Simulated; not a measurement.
# Charge state 0 of Si_N in GaN (P6_3mc)

How does the lattice of GaN (P6_3mc) respond to Si_N at charge 0, and which states lie at the filling edge? The model is a cell of 72 host atoms with 1 N taken out and 1 Si put in.

Calculated with an electronic-structure code; plane-wave PAW DFT, r2SCAN; relaxation and single points of a defect supercell.

### 1. The starting structure

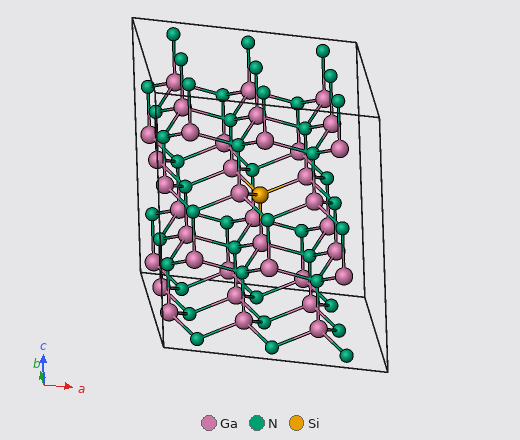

The cell as given, slightly off an axis (gallium pink, nitrogen teal, silicon orange). Some periodic images of atoms are drawn too.

The cell holds 72 atoms: 36 Ga, 35 N and 1 Si. Cell: a = 9.550 Å, b = 9.550 Å, c = 10.368 Å, α = 90.0°, β = 90.0°, γ = 120.0°. It derives from GaN (space group P6_3mc). Nearest the centre at fractional (0.556, 0.444, 0.438): Si35 at 0.00 Å, Ga26 at 1.95 Å, Ga58 at 1.95 Å, Ga34 at 1.95 Å, Ga33 at 1.95 Å, N28 at 3.18 Å, N32 at 3.18 Å, N60 at 3.18 Å.

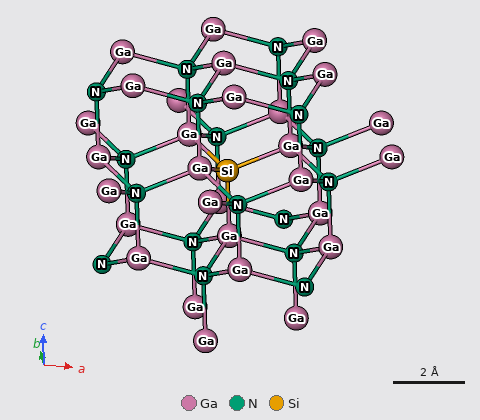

The atoms within 5 Å of the centre.

As a file:

```xyz
72
Lattice="9.5498 0.0000 0.0000 -4.7749 8.2704 0.0000 0.0000 0.0000 10.3677" Properties=species:S:1:pos:R:3 pbc="T T T"
Ga    1.5916    0.9189    2.5873
Ga    0.0000    1.8379    5.1792
N     1.5916    0.9189    4.5405
N     0.0000    1.8379    1.9486
Ga    1.5916    0.9189    7.7711
Ga    0.0000    1.8379   10.3630
N     1.5916    0.9189    9.7243
N     0.0000    1.8379    7.1324
Ga    0.0000    3.6757    2.5873
Ga   -1.5916    4.5947    5.1792
N     0.0000    3.6757    4.5405
N    -1.5916    4.5947    1.9486
Ga    0.0000    3.6757    7.7711
Ga   -1.5916    4.5947   10.3630
N     0.0000    3.6757    9.7243
N    -1.5916    4.5947    7.1324
Ga   -1.5916    6.4325    2.5873
Ga   -3.1833    7.3515    5.1792
N    -1.5916    6.4325    4.5405
N    -3.1833    7.3515    1.9486
Ga   -1.5916    6.4325    7.7711
Ga   -3.1833    7.3515   10.3630
N    -1.5916    6.4325    9.7243
N    -3.1833    7.3515    7.1324
Ga    4.7749    0.9189    2.5873
Ga    3.1833    1.8379    5.1792
N     4.7749    0.9189    4.5405
N     3.1833    1.8379    1.9486
Ga    4.7749    0.9189    7.7711
Ga    3.1833    1.8379   10.3630
N     4.7749    0.9189    9.7243
N     3.1833    1.8379    7.1324
Ga    3.1833    3.6757    2.5873
Ga    1.5916    4.5947    5.1792
Si    3.1833    3.6757    4.5405
N     1.5916    4.5947    1.9486
Ga    3.1833    3.6757    7.7711
Ga    1.5916    4.5947   10.3630
N     3.1833    3.6757    9.7243
N     1.5916    4.5947    7.1324
Ga    1.5916    6.4325    2.5873
Ga    0.0000    7.3515    5.1792
N     1.5916    6.4325    4.5405
N     0.0000    7.3515    1.9486
Ga    1.5916    6.4325    7.7711
Ga    0.0000    7.3515   10.3630
N     1.5916    6.4325    9.7243
N     0.0000    7.3515    7.1324
Ga    7.9582    0.9189    2.5873
Ga    6.3665    1.8379    5.1792
N     7.9582    0.9189    4.5405
N     6.3665    1.8379    1.9486
Ga    7.9582    0.9189    7.7711
Ga    6.3665    1.8379   10.3630
N     7.9582    0.9189    9.7243
N     6.3665    1.8379    7.1324
Ga    6.3665    3.6757    2.5873
Ga    4.7749    4.5947    5.1792
N     6.3665    3.6757    4.5405
N     4.7749    4.5947    1.9486
Ga    6.3665    3.6757    7.7711
Ga    4.7749    4.5947   10.3630
N     6.3665    3.6757    9.7243
N     4.7749    4.5947    7.1324
Ga    4.7749    6.4325    2.5873
Ga    3.1833    7.3515    5.1792
N     4.7749    6.4325    4.5405
N     3.1833    7.3515    1.9486
Ga    4.7749    6.4325    7.7711
Ga    3.1833    7.3515   10.3630
N     4.7749    6.4325    9.7243
N     3.1833    7.3515    7.1324
```

Screening for the image-charge correction: ε∞ = (5.83, 5.83, 6.02), ε0 = (10.10, 10.10, 11.19), computed on the host (DFPT, PBEsol, on the r2SCAN cell), and a cell off the functional's own equilibrium shifts the ionic part.

The cell's shortest repeat is 9.5 Å.

Spin is on, and the cell's moment is fixed at 1 μB.

### 2. Relaxing the atoms, r2SCAN

Random displacements of about 0.05 Å break the site symmetry at the start, so that the relaxation can reach a distorted minimum if there is one. Forces are taken at one point at (¼, ¼, ¼). The electron count is odd, so at least one spin is unpaired; this run locks the moment at 1 μB.

The input, q0_M1.relax/input.yaml:

```yaml
crystal:
  lattice:
    - [9.54981763, 0.0, 0.0]
    - [-4.77490882, 8.27038467, 0.0]
    - [0.0, 0.0, 10.36766323]
  atoms:
    - { symbol: Ga, position: [0.22222222, 0.11111111, 0.24955312] }
    - { symbol: Ga, position: [0.11111111, 0.22222222, 0.49955312] }
    - { symbol: "N", position: [0.22222222, 0.11111111, 0.43794688] }
    - { symbol: "N", position: [0.11111111, 0.22222222, 0.18794688] }
    - { symbol: Ga, position: [0.22222222, 0.11111111, 0.74955312] }
    - { symbol: Ga, position: [0.11111111, 0.22222222, 0.99955312] }
    - { symbol: "N", position: [0.22222222, 0.11111111, 0.93794688] }
    - { symbol: "N", position: [0.11111111, 0.22222222, 0.68794688] }
    - { symbol: Ga, position: [0.22222222, 0.44444444, 0.24955312] }
    - { symbol: Ga, position: [0.11111111, 0.55555556, 0.49955312] }
    - { symbol: "N", position: [0.22222222, 0.44444444, 0.43794688] }
    - { symbol: "N", position: [0.11111111, 0.55555556, 0.18794688] }
    - { symbol: Ga, position: [0.22222222, 0.44444444, 0.74955312] }
    - { symbol: Ga, position: [0.11111111, 0.55555556, 0.99955312] }
    - { symbol: "N", position: [0.22222222, 0.44444444, 0.93794688] }
    - { symbol: "N", position: [0.11111111, 0.55555556, 0.68794688] }
    - { symbol: Ga, position: [0.22222222, 0.77777778, 0.24955312] }
    - { symbol: Ga, position: [0.11111111, 0.88888889, 0.49955312] }
    - { symbol: "N", position: [0.22222222, 0.77777778, 0.43794688] }
    - { symbol: "N", position: [0.11111111, 0.88888889, 0.18794688] }
    - { symbol: Ga, position: [0.22222222, 0.77777778, 0.74955312] }
    - { symbol: Ga, position: [0.11111111, 0.88888889, 0.99955312] }
    - { symbol: "N", position: [0.22222222, 0.77777778, 0.93794688] }
    - { symbol: "N", position: [0.11111111, 0.88888889, 0.68794688] }
    - { symbol: Ga, position: [0.55555556, 0.11111111, 0.24955312] }
    - { symbol: Ga, position: [0.44444444, 0.22222222, 0.49955312] }
    - { symbol: "N", position: [0.55555556, 0.11111111, 0.43794688] }
    - { symbol: "N", position: [0.44444444, 0.22222222, 0.18794688] }
    - { symbol: Ga, position: [0.55555556, 0.11111111, 0.74955312] }
    - { symbol: Ga, position: [0.44444444, 0.22222222, 0.99955312] }
    - { symbol: "N", position: [0.55555556, 0.11111111, 0.93794688] }
    - { symbol: "N", position: [0.44444444, 0.22222222, 0.68794688] }
    - { symbol: Ga, position: [0.55555556, 0.44444444, 0.24955312] }
    - { symbol: Ga, position: [0.44444444, 0.55555556, 0.49955312] }
    - { symbol: Si, position: [0.55555556, 0.44444444, 0.43794688] }
    - { symbol: "N", position: [0.44444444, 0.55555556, 0.18794688] }
    - { symbol: Ga, position: [0.55555556, 0.44444444, 0.74955312] }
    - { symbol: Ga, position: [0.44444444, 0.55555556, 0.99955312] }
    - { symbol: "N", position: [0.55555556, 0.44444444, 0.93794688] }
    - { symbol: "N", position: [0.44444444, 0.55555556, 0.68794688] }
    - { symbol: Ga, position: [0.55555556, 0.77777778, 0.24955312] }
    - { symbol: Ga, position: [0.44444444, 0.88888889, 0.49955312] }
    - { symbol: "N", position: [0.55555556, 0.77777778, 0.43794688] }
    - { symbol: "N", position: [0.44444444, 0.88888889, 0.18794688] }
    - { symbol: Ga, position: [0.55555556, 0.77777778, 0.74955312] }
    - { symbol: Ga, position: [0.44444444, 0.88888889, 0.99955312] }
    - { symbol: "N", position: [0.55555556, 0.77777778, 0.93794688] }
    - { symbol: "N", position: [0.44444444, 0.88888889, 0.68794688] }
    - { symbol: Ga, position: [0.88888889, 0.11111111, 0.24955312] }
    - { symbol: Ga, position: [0.77777778, 0.22222222, 0.49955312] }
    - { symbol: "N", position: [0.88888889, 0.11111111, 0.43794688] }
    - { symbol: "N", position: [0.77777778, 0.22222222, 0.18794688] }
    - { symbol: Ga, position: [0.88888889, 0.11111111, 0.74955312] }
    - { symbol: Ga, position: [0.77777778, 0.22222222, 0.99955312] }
    - { symbol: "N", position: [0.88888889, 0.11111111, 0.93794688] }
    - { symbol: "N", position: [0.77777778, 0.22222222, 0.68794688] }
    - { symbol: Ga, position: [0.88888889, 0.44444444, 0.24955312] }
    - { symbol: Ga, position: [0.77777778, 0.55555556, 0.49955312] }
    - { symbol: "N", position: [0.88888889, 0.44444444, 0.43794688] }
    - { symbol: "N", position: [0.77777778, 0.55555556, 0.18794688] }
    - { symbol: Ga, position: [0.88888889, 0.44444444, 0.74955312] }
    - { symbol: Ga, position: [0.77777778, 0.55555556, 0.99955312] }
    - { symbol: "N", position: [0.88888889, 0.44444444, 0.93794688] }
    - { symbol: "N", position: [0.77777778, 0.55555556, 0.68794688] }
    - { symbol: Ga, position: [0.88888889, 0.77777778, 0.24955312] }
    - { symbol: Ga, position: [0.77777778, 0.88888889, 0.49955312] }
    - { symbol: "N", position: [0.88888889, 0.77777778, 0.43794688] }
    - { symbol: "N", position: [0.77777778, 0.88888889, 0.18794688] }
    - { symbol: Ga, position: [0.88888889, 0.77777778, 0.74955312] }
    - { symbol: Ga, position: [0.77777778, 0.88888889, 0.99955312] }
    - { symbol: "N", position: [0.88888889, 0.77777778, 0.93794688] }
    - { symbol: "N", position: [0.77777778, 0.88888889, 0.68794688] }
  host:
    repeats: [3, 3, 2]
    atoms:
      - { symbol: Ga, position: [0.66666667, 0.33333333, 0.49910624] }
      - { symbol: Ga, position: [0.33333333, 0.66666667, 0.99910624] }
      - { symbol: "N", position: [0.66666667, 0.33333333, 0.87589376] }
      - { symbol: "N", position: [0.33333333, 0.66666667, 0.37589376] }
basis:
  ecutwfc: 500
  xc_grid: 2
hamiltonian:
  xc: r2scan
  pseudopotentials: { kind: paw, paw: { folder: soft_1 } }
kpoints:
  mp_grid: { grid: [1, 1, 1], shift: [0.25, 0.25, 0.25] }
magnetization:
  spin_polarized: true
  initial_magnetization: 1
  spin_locking: { lock_magnetization: hard }
scf:
  occupations: { method: fixed }
  max_iter: 60
output:
  forces: true
  charged_corrections:
    epsilon: [5.83, 5.83, 6.02]
    static_epsilon: [10.1, 10.1, 11.19]
    defect_position: [0.555556, 0.444444, 0.437947]
relax:
  f_tol: 0.02
  max_steps: 80
  random_displacement: { amplitude: 0.05, seed: 6163 }
checkpoint:
  write: "../q0_M1.relax.run"
  compress: false
  write_wavefunctions: true
  write_every: 100000
```

Launch:

```sh
> dft run input.yaml --threads 4 --pin off --max-ram 15073MiB --backend cpu --events-out ev --progress --plain --runs-dir out
```

Numbers of over 12 decimals in the logs are rounded to 6 here.

What it wrote:

```text
[... repeated set-up lines and file paths are left out, and long positions are rounded to six places ...]
Warning: This run holds its total moment fixed (magnetization.spin_locking.lock_magnetization: hard) and mixes its density by anderson or broyden (scf.mixing.algorithm, typed or taken by auto). [...]
Engine: dft, x86_64-unknown-linux-gnu
Pseudopotentials: kind: paw
Pseudopotential: Ga, paw, valence charge 13, recommended cutoff 500 eV (meta_gga), soft_1/Ga.paw
Pseudopotential: N, paw, valence charge 5, recommended cutoff 500 eV (meta_gga), soft_1/N.paw
Pseudopotential: Si, paw, valence charge 4, recommended cutoff 500 eV (meta_gga), soft_1/Si.paw
Functional definition: r2SCAN
  parameter k0 = 0.174
  parameter k1 = 0.065
  parameter a1 = 4.9479
  exchange = r2scan_x(k0 = k0, k1 = k1, a1 = a1)
  correlation = r2scan_c
Crystal: 72 atoms, lattice volume = 818.845 Å³
Basis set: ecut = 500 eV, 20899 PW (Γ), exchange–correlation on 144×144×160 points (8 copies of the dense FFT grid, shifted against one another)
Bands: 396, of which v1, the nominal top of the filled ones, is band 324 counted from 1 (323 counted from 0)
Symmetry: 1 space group operations
k-points: 1
Non-local potential: Ga, projectors of the file, l = 0: 2, l = 1: 2, l = 2: 3, l = 3: 1
Non-local potential: N, projectors of the file, l = 0: 2, l = 1: 2, l = 2: 1
Non-local potential: Si, projectors of the file, l = 0: 2, l = 1: 2, l = 2: 1
PAW form: soft (Blöchl's): semilocal exchange-correlation on the pseudo side does not see the compensation charge
PAW frozen core: Ga, regenerated for the run's functional (the file was generated under x = pbe(κ = 0.804, μ = 0.219515), c = pbe(β = 0.066725))
PAW frozen core: N, regenerated for the run's functional (the file was generated under x = pbe(κ = 0.804, μ = 0.219515), c = pbe(β = 0.066725))
PAW frozen core: Si, regenerated for the run's functional (the file was generated under x = pbe(κ = 0.804, μ = 0.219515), c = pbe(β = 0.066725))
PAW one-centre angular grid: Ga, 590 points (default); XC on 160 Gauss nodes
PAW one-centre angular grid: N, 302 points (default); XC on 160 Gauss nodes
PAW one-centre angular grid: Si, 302 points (default); XC on 160 Gauss nodes
Initial density: superposition of atomic densities (chi_scale 0.1, normalization cell, long waves kept (reshape's long-wave potential 0.37 eV rms))
Starting moments: Σ|m| = 1 μB on 72 of 72 sites
Initial wavefunctions: pseudopotential atomic-orbital guess
Functional: x = r2scan, c = r2scan; τ floored in thin density (d = 2e-4 eV/Å³)
SCF iter   1: F=—  HF=-150612.319673 eV  |F-HF|=—  |Δ(HF+E_count)|=         —  Δρ=5.63e-2 (↑5.59e-2 ↓5.63e-2)  dr2=9.33e1  dr2_τ=2.36e0  dr2_m=3.37e-2  M=1.000 μB ∫|m|=1.034 μB  β_m=1.20  ethr=3.10e-3  ⟨swp⟩=5.0  Hψ=2318  notcnv=0  defer=138
preconditioner: auto → Resta (q_TF=auto, 2.623 Å⁻¹)  ε∞=4.5  [insulator: Δε(μ)=0.056 eV  Ē_g=17.747 eV  n_scr=236 (ndim 8)  ℏωp=33.0 eV  f_vac=0.000  ε∞_Penn≈4.5]
spin=Collinear: Resta preconditioning applied to the charge; magnetization (m = ρ↑ − ρ↓) channel mixes plain (no charge-response kernel on spin).
SCF iter   2: F=—  HF=-150597.757719 eV  |F-HF|=—  |Δ(HF+E_count)|=    1.46e1  Δρ=3.64e-2 (↑3.64e-2 ↓3.60e-2)  dr2=3.62e1  dr2_τ=1.15e-1  dr2_m=1.30e-2  M=1.000 μB ∫|m|=1.230 μB  β_m=1.20  ethr=3.10e-3  ⟨swp⟩=2.5  Hψ=1071  notcnv=0  defer=135  κ⁻¹=1.0e0(r=1)
SCF iter   3: F=—  HF=-150594.294049 eV  |F-HF|=—  |Δ(HF+E_count)|=    3.46e0  Δρ=1.63e-2 (↑1.59e-2 ↓1.63e-2)  dr2=5.37e0  dr2_τ=3.03e-2  dr2_m=1.55e-2  M=1.000 μB ∫|m|=1.323 μB  β_m=1.20  ethr=3.10e-3  ⟨swp⟩=3.0  Hψ=2194  notcnv=0  defer=135  κ⁻¹=8.7e-2(r=2)
[...]
relax step   6: F+E_penalty+E_count = -150599.70678975 eV  Δ(F+E_penalty+E_count) = -9.268e-4 eV  max|allowed force component| = 2.314e-2 eV/Å  Δτ_max = 0.0042 Å  (9 SCF iters, accepted)
relax step   7: F+E_penalty+E_count = -150599.70685060 eV  Δ(F+E_penalty+E_count) = -6.085e-5 eV  max|allowed force component| = 7.811e-3 eV/Å  Δτ_max = 0.0009 Å  (6 SCF iters, accepted)
NSCF: frozen V_eff on 1 k-points
[...]
SCF 8 converged in 2 iterations: F = -150599.706851 eV  dr2 = 5.69e-8
NSCF: frozen V_eff on 1 k-points
[...]
SCF converged after 2 iterations
Stability not checked: this state was not tested for a lower state beside it, because the mixer in use, unlike msr1, does not test its closes by its own steps (another_mixer; see scf.mixing.algorithm and scf.lower_state_search)
Magnetization: 1.0000 μB (324.0000 up, 323.0000 down)
Absolute magnetization: 1.1795 μB (∫|ρ↑−ρ↓|, with the PAW one-centre terms)
Spin contamination: 0.0067 ħ² per cell (⟨S²⟩ above its minimum at these occupations)
Per-site moments (μB) at R_I (Å): [(8.449668188827767e-5, 0.801412), (-0.000359644, 0.799994), (0.000657225, 0.781992), [... 69 left out ...]
Free energy (F): -150599.706851 eV
Harris-Foulkes:  -150599.706851 eV  (|F-HF|=3.35e-9)
Internal energy: -150599.706851 eV  (E = F + TS)
E sigma→0 (E₀):  -150599.706851 eV
Fermi energy:    10.298558 (↑ 10.205316, ↓ 10.298558) eV
--- Per-component energies (eV) ---
  E_band       = -466.881054
  E_kinetic    = 8591.548000
  E_local      = -51265.398073  (includes V_loc(G=0)·N_el)
  E_nonlocal   = -1922.701665
  E_hartree    = 32560.825105
  E_xc         = -4176.075424
  E_vxc        = -5024.216050  (∫ρ·V_xc dr)
  E_paw        = -77471.097911  (= ΣΔE_a)
  E_vpaw       = -16240.434952  (= ΣTr[D̂ρ^β])
  E_aug_tail   = 0.000957  (compensation charges beyond the density's cutoff)
  E_vtau       = 272.670378  (kinetic-family band-sum trace: ∫τ·v_τ [+ j·A + Jᵃ·Aᵃ] dr)
  E_ewald      = -56892.186287
  E_core_change = -24.621553  (= ΣΔE_core)
  E_smearing   = -0.000000  (= −TS)
  E_closure    = -0.000000  (closes the sum)
  Σ components = -150599.706851   (vs F -150599.706851, Δ=0.00e0)
--- Forces (eV/Å), atoms counted from 1 ---
  atom   1  Ga    -0.00008370     0.00028884    -0.00055241
  atom   2  Ga     0.00025638    -0.00046458    -0.00072139
  [... 23 atoms left out ...]
  atom  26  Ga     0.00126196     0.00376728    -0.00053981
  [... 1 atom left out ...]
  atom  28  N      0.00052459     0.00007093     0.00039664
  [... 3 atoms left out ...]
  atom  32  N     -0.00033650     0.00077626     0.00074404
  atom  33  Ga    -0.00208003     0.00122850     0.00641798
  atom  34  Ga    -0.00538433     0.00527082     0.00267771
  atom  35  Si     0.00335154    -0.00606247    -0.00778765
  atom  36  N     -0.00021857     0.00045168    -0.00105097
  [... 21 atoms left out ...]
  atom  58  Ga     0.00125123     0.00164647     0.00182760
  [... 1 atom left out ...]
  atom  60  N      0.00092354    -0.00042556     0.00004641
  [... 3 atoms left out ...]
  atom  64  N     -0.00174375    -0.00094265    -0.00076715
  [... 8 atoms left out ...]
  max |Σ_I F_I| component: 2.54e-3 eV/Å
--- Band table (eV) ---
  k-point 0 ↑: bands = ["-7.0971", "-6.9030", "-6.8631", "-6.7924", [... 388 left out ...] "18.8319", "18.9050", "18.9788", "19.0784"]
  k-point 0 ↓: bands = ["-7.0828", "-6.8812", "-6.8541", "-6.7742", [... 388 left out ...] "18.8563", "18.9439", "19.0083", "19.1092"]
--- Relaxed structure (7 steps of the walk, 7 accepted, 0 SCFs on fresh bases) ---
  F+E_penalty+E_count = -150599.70685060 eV   max|allowed force component| = 7.811e-3 eV/Å
  atoms:
    - { symbol: Ga, position: [0.224684, 0.111231, 0.248712] }
    - { symbol: Ga, position: [0.110798, 0.221862, 0.499325] }
    [... 23 atoms left out ...]
    - { symbol: Ga, position: [0.425674, 0.196199, 0.510229] }
    [... 1 atom left out ...]
    - { symbol: N, position: [0.441107, 0.213602, 0.176039] }
    [... 3 atoms left out ...]
    - { symbol: N, position: [0.441310, 0.215062, 0.696518] }
    - { symbol: Ga, position: [0.558471, 0.442613, 0.218624] }
    - { symbol: Ga, position: [0.430356, 0.570521, 0.514938] }
    - { symbol: Si, position: [0.556434, 0.444542, 0.431512] }
    - { symbol: N, position: [0.443078, 0.558050, 0.178195] }
    [... 21 atoms left out ...]
    - { symbol: Ga, position: [0.804759, 0.575230, 0.510119] }
    [... 1 atom left out ...]
    - { symbol: N, position: [0.787430, 0.559870, 0.175997] }
    [... 3 atoms left out ...]
    - { symbol: N, position: [0.785953, 0.559751, 0.696484] }
    [... 8 atoms left out ...]
```

Run time: 7.1 min. Hardware: 4 threads of Intel Xeon 6975P-C (Granite Rapids), shared host; peak memory 5 GiB; 27 min of CPU time.

Relaxation path:

```
step  energy less that of the first step (eV)  largest force component (eV/Å)
   1                                   0.0000                          8.3172
   2                                  -4.5627                          1.7273
   3                                  -5.2864                          2.0631
   4                                  -5.4903                          0.4170
   5                                  -5.5035                          0.0612
   6                                  -5.5044                          0.0231
   7                                  -5.5045                          0.0078
```

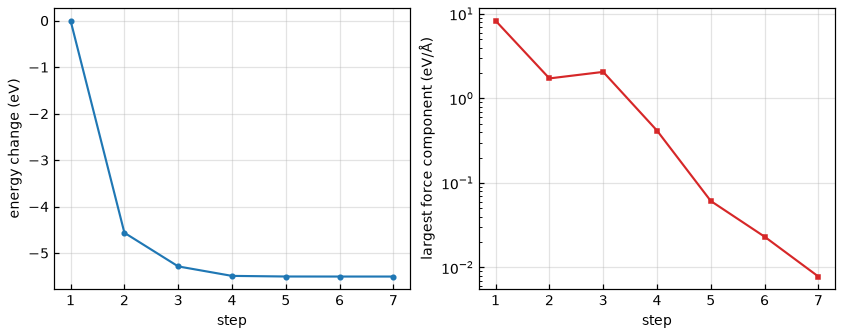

Energy and largest force along the relaxation.

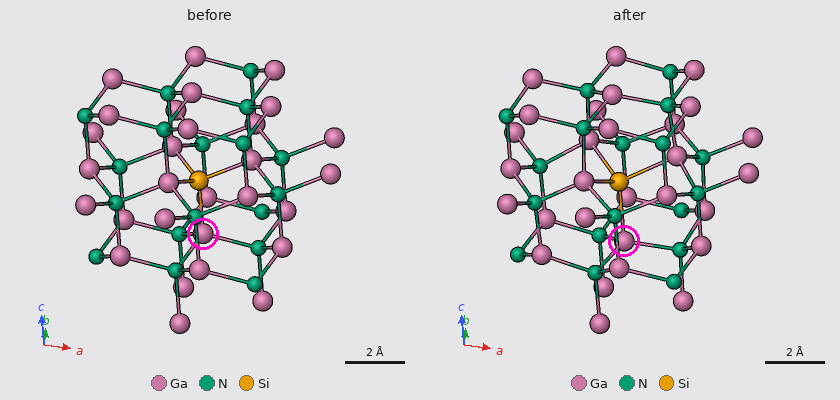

Before and after: the atoms that start within 5 Å of the centre. Ga33, which moves most, is ringed if it is among them.

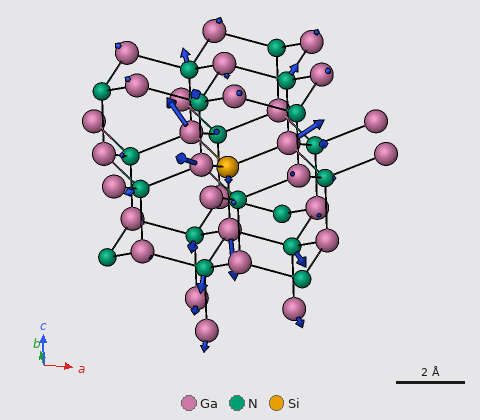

Displacements in the relaxation from the typed sites near the centre, exaggerated, the mean shift taken out; the longest in the cell stands for 0.32 Å.

The atoms that moved most (Å, from the sites as typed, ahead of the random displacement, the mean shift of all atoms taken out):

```
atom      dx      dy      dz  length
Ga33   0.031  -0.018  -0.321   0.323
Ga34  -0.212   0.121   0.159   0.291
Ga26  -0.061  -0.218   0.110   0.251
Ga58   0.158   0.160   0.109   0.250
 N60   0.066   0.033  -0.124   0.144
 N28   0.004  -0.074  -0.124   0.144
 N40  -0.042   0.024   0.107   0.118
 N32  -0.001  -0.062   0.089   0.108
```

The largest force component ends at 0.0078 eV/Å, within the tolerance of 0.02 eV/Å. The energy fell by 5.50 eV, counted from the randomly displaced start.

Neighbours of Si35 at the end:

```
atom  distance (Å)
Ga33         2.207
Ga58         2.210
Ga26         2.211
Ga34         2.257
 N27         3.205
 N59         3.206
 N43         3.224
 N11         3.224
 N36         3.228
Ga37         3.253
 N28         3.265
 N67         3.266
  N3         3.266
 N60         3.266
```

(Continued in part 2 of 2.)

[Logs are printed without paths, hosts, clocks, repeated set-up lines and the standing remarks that a program may print on its own settings, such as how far it seeks lower states.]

[Hosts, paths, dates, database ids (printed as entryN), source tags and the programs' standing remarks are cut or masked in the printed files.]

[A defect's name tells the site on which it was built; relaxed atoms can leave that site.]

[For some hosts the program warned that the k-mesh of the response run may be too coarse for force constants and the static dielectric constant; such warnings are not shown here.]
